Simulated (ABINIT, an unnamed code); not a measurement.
Ca2H6Os (Fm-3m), treated twice.

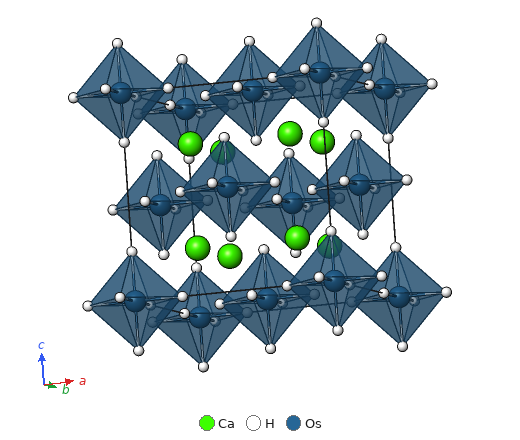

The structure (calcium green, hydrogen white, osmium blue). Some periodic images of atoms are drawn too.

```xyz
9
Lattice="0.0000 3.6148 3.6148 3.6148 0.0000 3.6148 3.6148 3.6148 0.0000" Properties=species:S:1:pos:R:3 pbc="T T T"
Ca    1.8074    1.8074    1.8074
Ca    5.4222    5.4222    5.4222
H     1.7147    3.6148    3.6148
H     5.5149    3.6148    3.6148
H     3.6148    1.7147    3.6148
H     3.6148    5.5149    3.6148
H     3.6148    3.6148    1.7147
H     3.6148    3.6148    5.5149
Os    0.0000    0.0000    0.0000
```

The cell and positions are those that the Materials Project relaxed with its own functionals (PBE, PBE+U or r2SCAN), kept fixed. Spin-orbit coupling is left out unless a run names it.

The first (ABINIT, G0W0 on PBEsol, norm-conserving files, 2×2×2 mesh, 83 bands, screening to 114.3 eV, Godby-Needs plasmon pole) moved the gap on the mesh from 2.60 eV to 3.83 eV.

Question: What gap does the second give (unnamed code, G0W0 on PBEsol, norm-conserving files, 2×2×2 mesh, 83 bands, screening to 114.29 eV, Godby-Needs plasmon pole)?

3.94 eV, that is +0.10 eV from the first. The unnamed code solves the quasiparticle equation, where the first program linearises it; linearised, the unnamed code gives 3.948 eV. The starting gaps are 2.604 eV and 2.618 eV, so the corrections differ by +0.087 eV. No run here separates the causes.

In the G0W0 run levels were corrected at 2 k points alone, so a gap called «on the mesh» is the least over those, and an edge elsewhere would be missed.

The 2×2×2 mesh is coarse for this cell (its supercell is 10 Å along the shortest edge). The RPA ε∞ on it, from the PBEsol start, is 4.72; such meshes misread the long-range screening, most where the gap is narrow.

Measured cost of this study's runs, whether or not they are used above (PBEsol, Ca2H6Os, 9 atoms), all on 1 thread of Arm Neoverse V2, shared host:

| program | run | k-mesh | cutoff | bands | empty bands | screening cutoff | frequencies | wall time |
| --- | --- | --- | --- | --- | --- | --- | --- | --- |
| unnamed code | G0W0 | 2×2×2 | 898 eV | – | 62 | 114.3 eV | plasmon pole | 8.8 s |

Each time is that of one step. Some steps read the files of earlier runs, which need not all be listed here.

[Paths, hosts, dates, memory and timing lines, banners, echoed tables and standing remarks are left out of the program output.]

[Logs are printed without paths, hosts, clocks, repeated set-up lines and the standing remarks that a program may print on its own settings, such as how far it seeks lower states.]

[Runs of the session that timed out or met a known fault of the program may be left out.]

[Hosts, paths, dates, database ids (printed as entryN), source tags and the programs' standing remarks are cut or masked in the printed files.]

[G0W0 gaps are taken among the corrected bands and points alone; a level outside them can change the order at an edge.]

[Where the unnamed code stands beside ABINIT at settings called matched, ABINIT's density can come from a denser mesh and the files from another edition; pairs whose starting gaps differed by over 0.03 eV were left out, so agreement reads better than it is.]
